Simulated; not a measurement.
## Single-point calculation of Ge$_{3}$Si$_{2}$

Ge$_{3}$Si$_{2}$ (10 atoms in the cell), computed with DFT, PBE, plane waves, PAW, no spin polarisation.

The structure was made by a generator, so it may or may not be a known phase. Figures and captions count atoms from 1; the log counts them from 0 in places.

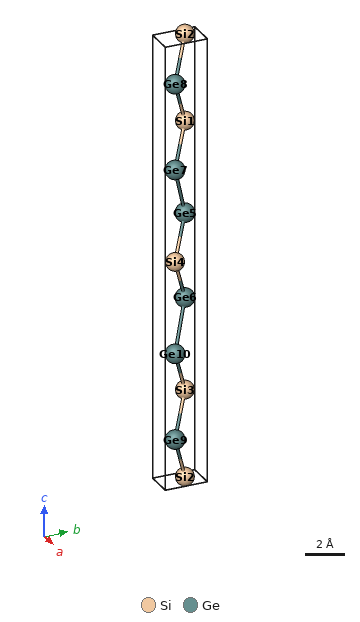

Fig. 1: The structure (ball-and-stick view of the cell of the calculation, seen slightly off an axis; atoms are numbered from 1 in the order of the input).

## Input
```yaml
crystal:
  lattice:
    - [2.9503525179, 0.0, 0.0]
    - [-1.4751762589, 2.5550802306, 0.0]
    - [0.0, 0.0, 23.3428339397]
  atoms:
    - { symbol: Si, position: [0.3333333333, 0.6666666667, 0.8036284845] }
    - { symbol: Si, position: [0.3333333333, 0.6666666667, 0.0] }
    - { symbol: Si, position: [0.3333333333, 0.6666666667, 0.1963715155] }
    - { symbol: Si, position: [0.6666666667, 0.3333333333, 0.5] }
    - { symbol: Ge, position: [0.3333333333, 0.6666666667, 0.5957237447] }
    - { symbol: Ge, position: [0.3333333333, 0.6666666667, 0.4042762553] }
    - { symbol: Ge, position: [0.6666666667, 0.3333333333, 0.7075468387] }
    - { symbol: Ge, position: [0.6666666667, 0.3333333333, 0.9010319907] }
    - { symbol: Ge, position: [0.6666666667, 0.3333333333, 0.0989680093] }
    - { symbol: Ge, position: [0.6666666667, 0.3333333333, 0.2924531613] }
basis:
  ecutwfc: 420
kpoints:
  mp_grid: { grid: [12, 12, 2] }
hamiltonian:
  xc: pbe
scf:
  occupations: { method: gaussian, width: 0.1 }
  initial_density: { chi_scale: 0.3 }
output:
  forces: true
  eigenvalues: true
  stress: true
```

Launch command:
```bash
dft run input.yaml --threads 1 --pin off --max-ram 2560MiB --backend cpu --events-out ev --progress --plain --runs-dir out
```

## Log
```
Engine: dft, aarch64-unknown-linux-gnu
Pseudopotentials: kind: paw
Pseudopotential: Si, paw, valence charge 4, recommended cutoff 420 eV (normal), Si.paw
Pseudopotential: Ge, paw, valence charge 14, recommended cutoff 420 eV (normal), Ge.paw
Functional definition: PBE
  parameter kappa = 0.804
  parameter beta = 0.06672455060314922
  exchange = pbe_x(kappa = kappa, mu = beta*pi^2/3)
  correlation = pbe_c(beta = beta)
Crystal: 10 atoms, lattice volume = 175.967 Å³
Basis set: ecut = 420 eV, 3355 PW (Γ), exchange–correlation on 40×40×320 points (8 copies of the dense FFT grid, shifted against one another)
Bands: 60, of which v1, the nominal top of the filled ones, is band 50 counted from 1 (49 counted from 0)
Symmetry: 12 space group operations
Space group: P-6m2 (ITA 187), of the structure as read, at distance tolerance 5.6e-5 Å
k-points: 38 of 288 (time reversal used)
Non-local potential: Si, projectors of the file, l = 0: 2, l = 1: 2, l = 2: 2
Non-local potential: Ge, projectors of the file, l = 0: 2, l = 1: 2, l = 2: 3, l = 3: 1
PAW form: soft (Blöchl's): semilocal exchange-correlation on the pseudo side does not see the compensation charge
PAW one-centre angular grid: Si, 110 points (default); XC on 64 Gauss nodes
PAW one-centre angular grid: Ge, 590 points (default); XC on 64 Gauss nodes
Initial density: superposition of atomic densities (chi_scale 0.3, normalization cell, long waves kept whole (reshape's long-wave potential 1.42 eV rms))
Initial wavefunctions: pseudopotential atomic-orbital guess
Functional: x = pbe(κ = 0.804, μ = 0.2195149727645171), c = pbe(β = 0.06672455060314922)
SCF iter   1: F=—  HF=-28314.483169 eV  |F-HF|=—  |Δ(HF+E_count)|=         —  Δρ=4.75e-2  dr2=3.43e2  ethr=3.10e-3  ⟨swp⟩=7.7  Hψ=8708  notcnv=0
preconditioner: auto → Kerker (q_TF=auto, 2.483 Å⁻¹)  [metal: Δε(μ)=0.019 eV  Ē_g=18.608 eV  σ=0.100 eV  W_gap=0.11  n_scr=36 (ndim 8)  ℏωp=28.0 eV  f_vac=0.000  D(μ)=4.79/eV (n_scr^D=16)]
SCF iter   2: F=—  HF=-28310.623189 eV  |F-HF|=—  |Δ(HF+E_count)|=    3.86e0  Δρ=2.77e-2  dr2=1.16e2  ethr=3.10e-3  ⟨swp⟩=2.5  Hψ=2899  notcnv=0  defer=121
SCF iter   3: F=—  HF=-28308.661279 eV  |F-HF|=—  |Δ(HF+E_count)|=    1.96e0  Δρ=9.82e-3  dr2=1.99e0  ethr=3.10e-3  ⟨swp⟩=3.7  Hψ=4947  notcnv=0  defer=122
SCF iter   4: F=—  HF=-28308.535422 eV  |F-HF|=—  |Δ(HF+E_count)|=   1.26e-1  Δρ=3.92e-3  dr2=1.92e-1  ethr=1.99e-3  ⟨swp⟩=2.8  Hψ=3459  notcnv=0  defer=128
SCF iter   5: F=—  HF=-28308.526911 eV  |F-HF|=—  |Δ(HF+E_count)|=   8.51e-3  Δρ=1.16e-3  dr2=5.06e-3  ethr=1.92e-4  ⟨swp⟩=1.7  Hψ=2242  notcnv=0  defer=130
SCF iter   6: F=—  HF=-28308.526634 eV  |F-HF|=—  |Δ(HF+E_count)|=   2.76e-4  Δρ=4.54e-4  dr2=6.10e-4  ethr=5.06e-6  ⟨swp⟩=2.0  Hψ=4022  notcnv=0  defer=130
SCF iter   7: F=—  HF=-28308.526337 eV  |F-HF|=—  |Δ(HF+E_count)|=   2.97e-4  Δρ=1.73e-4  dr2=1.28e-4  ethr=6.10e-7  ⟨swp⟩=2.0  Hψ=4051  notcnv=0  defer=130
SCF iter   8: F=—  HF=-28308.526325 eV  |F-HF|=—  |Δ(HF+E_count)|=   1.25e-5  Δρ=5.42e-5  dr2=2.02e-5  ethr=1.28e-7  ⟨swp⟩=2.0  Hψ=3712  notcnv=0  defer=130
SCF iter   9: F=—  HF=-28308.526436 eV  |F-HF|=—  |Δ(HF+E_count)|=   1.12e-4  Δρ=1.33e-5  dr2=1.15e-6  ethr=2.02e-8  ⟨swp⟩=1.4  Hψ=2343  notcnv=0  defer=131
SCF iter  10: F=—  HF=-28308.526436 eV  |F-HF|=—  |Δ(HF+E_count)|=   1.92e-8  Δρ=5.65e-6  dr2=1.86e-7  ethr=1.15e-9  ⟨swp⟩=2.1  Hψ=3707  notcnv=0  defer=131
SCF iter  11: F=-28308.526436 eV  HF=-28308.526436 eV  |F-HF|=7.02e-9  |Δ(HF+E_count)|=   6.43e-8  Δρ=1.74e-6  dr2=9.17e-9  ethr=1.00e-10  ⟨swp⟩=10.9  Hψ=9609  notcnv=0
SCF 1 converged in 11 iterations: F = -28308.526436 eV  dr2 = 9.17e-9
  greatest PAW one-centre occupation: 0.998 electrons in one spin orbital (limit 2), on the Ge atom at site 5 (counted from 0), in its partial waves of l = 2
```

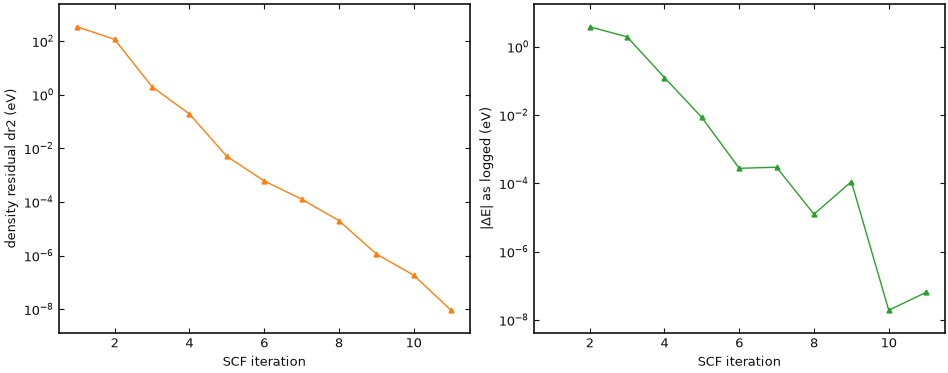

Fig. 2: Convergence of the self-consistent field: density residual dr2 and size of the energy change against the SCF iteration. The residual falls at every step.

```
SCF converged after 11 iterations
Free energy (F): -28308.526436 eV
Harris-Foulkes:  -28308.526436 eV  (|F-HF|=7.02e-9)
Internal energy: -28308.515626 eV  (E = F + TS)
E sigma→0 (E₀):  -28308.521031 eV
Entropy (-TS):   -0.010810 eV (-1.081 meV/atom)
Fermi energy:    10.600440 eV
--- Per-component energies (eV) ---
  E_band       = -640.227327
  E_kinetic    = 817.640153
  E_local      = -15495.924880  (includes V_loc(G=0)·N_el)
  E_nonlocal   = 2594.156134
  E_hartree    = 6932.129171
  E_xc         = -675.313689
  E_vxc        = -575.216169  (∫ρ·V_xc dr)
  E_paw        = -14145.792677  (= ΣΔE_a)
  E_vpaw       = -1845.142027  (= ΣTr[D̂ρ^β])
  E_aug_tail   = 0.001898  (compensation charges beyond the density's cutoff)
  E_ewald      = -8335.411736
  E_smearing   = -0.010810  (= −TS)
  E_closure    = 0.000000  (closes the sum)
  Σ components = -28308.526436   (vs F -28308.526436, Δ=0.00e0)
--- Forces (eV/Å), atoms counted from 1 ---
  atom   1  Si    -0.00000000    -0.00000000     0.00015851
  atom   2  Si    -0.00000000     0.00000000    -0.00000000
  atom   3  Si    -0.00000000    -0.00000000    -0.00015851
  atom   4  Si     0.00000000     0.00000000     0.00000000
  atom   5  Ge    -0.00000000    -0.00000000    -0.00036086
  atom   6  Ge    -0.00000000    -0.00000000     0.00036086
  atom   7  Ge     0.00000000     0.00000000     0.00026077
  atom   8  Ge     0.00000000     0.00000000    -0.00017300
  atom   9  Ge     0.00000000     0.00000000     0.00017300
  atom  10  Ge     0.00000000     0.00000000    -0.00026077
  max |Σ_I F_I| component: 9.25e-17 eV/Å
--- Stress (GPa, compression-positive) ---
        0.001151       0.000000       0.000000
        0.000000       0.001151       0.000000
        0.000000       0.000000       0.003112
  P = ⅓ Tr σ = 0.0018 GPa (0.018 kbar)
--- Band table (eV; the first three rows and the last of 38) ---
  k-point 0: bands = ["-14.2053", "-14.2037", "-14.2005", "-14.2005", "-14.2005", "-14.2005", "-14.1884", "-14.1884", "-14.1884", "-14.1884", "-14.1872", "-14.1860", "-14.1602", "-14.1602", "-14.1548", "-14.1548", "-14.1548", "-14.1548", "-14.1351", "-14.1351", "-14.1350", "-14.1350", "-14.1193", "-14.1193", "-14.1192", "-14.1192", "-14.0887", "-14.0887", "-14.0887", "-14.0887", "-2.8270", "-2.5837", "-2.5476", "-1.7680", "-1.7539", "-0.7871", "0.0508", "1.5927", "1.7134", "3.4175", "4.8846", "7.1149", "7.2361", "10.3947", "10.7536", "14.0932", "14.5964", "17.0139", "17.0139", "17.1728", "17.1728", "17.2257", "17.2257", "17.6807", "17.6807", "18.2229", "18.3082", "18.3388", "18.3388", "18.7269"]
  k-point 1: bands = ["-14.2053", "-14.2037", "-14.2005", "-14.2005", "-14.2005", "-14.2005", "-14.1884", "-14.1884", "-14.1884", "-14.1884", "-14.1872", "-14.1860", "-14.1602", "-14.1602", "-14.1548", "-14.1548", "-14.1548", "-14.1548", "-14.1351", "-14.1351", "-14.1350", "-14.1350", "-14.1193", "-14.1193", "-14.1192", "-14.1192", "-14.0887", "-14.0887", "-14.0887", "-14.0887", "-2.7773", "-2.7433", "-2.3270", "-2.1193", "-1.3194", "-1.0901", "0.3539", "0.9693", "2.5492", "2.8224", "5.6772", "5.8021", "8.5785", "9.0341", "12.3939", "12.4386", "16.0408", "16.6524", "17.0275", "17.0275", "17.1161", "17.1161", "17.2843", "17.2843", "17.6514", "17.6514", "18.4484", "18.4484", "18.5224", "18.5224"]
  k-point 2: bands = ["-14.2045", "-14.2038", "-14.1988", "-14.1978", "-14.1940", "-14.1940", "-14.1907", "-14.1905", "-14.1820", "-14.1819", "-14.1819", "-14.1810", "-14.1595", "-14.1595", "-14.1535", "-14.1535", "-14.1494", "-14.1493", "-14.1377", "-14.1375", "-14.1351", "-14.1350", "-14.1232", "-14.1230", "-14.1202", "-14.1201", "-14.0923", "-14.0923", "-14.0893", "-14.0893", "-2.6703", "-2.4270", "-2.3909", "-1.6114", "-1.5976", "-0.6318", "0.2064", "1.7465", "1.8676", "3.5653", "5.0418", "7.2627", "7.3852", "10.5269", "10.8959", "14.2037", "14.6734", "15.3466", "15.5408", "15.5967", "16.1550", "16.2955", "16.4739", "16.5286", "16.7923", "17.0508", "17.4411", "17.5538", "17.7437", "18.2025"]
  k-point 37: bands = ["-14.1793", "-14.1789", "-14.1782", "-14.1775", "-14.1594", "-14.1589", "-14.1588", "-14.1587", "-14.1568", "-14.1565", "-14.1556", "-14.1555", "-14.1533", "-14.1525", "-14.1458", "-14.1458", "-14.1434", "-14.1433", "-14.1208", "-14.1207", "-14.1205", "-14.1203", "-14.1202", "-14.1198", "-14.1078", "-14.1078", "-14.1037", "-14.1035", "-14.0889", "-14.0889", "3.7068", "3.8523", "3.9129", "4.3420", "4.3988", "4.4691", "4.6381", "4.8070", "4.9179", "5.4251", "6.2373", "6.3232", "6.6425", "6.7098", "6.7185", "7.0133", "7.4308", "7.7333", "7.9090", "7.9295", "7.9470", "7.9853", "9.2429", "9.5751", "9.6118", "9.6963", "9.8956", "10.1858", "11.0100", "11.1665"]
```

## Key numbers

| quantity | value |
| --- | --- |
| outcome | converged |
| space group (tolerance 0.01 Å) | P-6m2 (187) |
| electrons treated | 100 |
| free energy | −28308.5264 eV |
| Fermi energy | 10.600 eV |
| gap on the k-point mesh | none (metallic) |
| pressure | 0.00 GPa |
| largest force (length of the vector) | under 0.001 eV/Å |
| hardware | 1 thread of Arm Neoverse V1, 24 GiB of memory available, shared host |
| wall time | 59 s |
| peak memory | 0.52 GiB |

## Remarks

Settings chosen away from the usual ones: scf.initial_density.chi_scale set to 0.3.
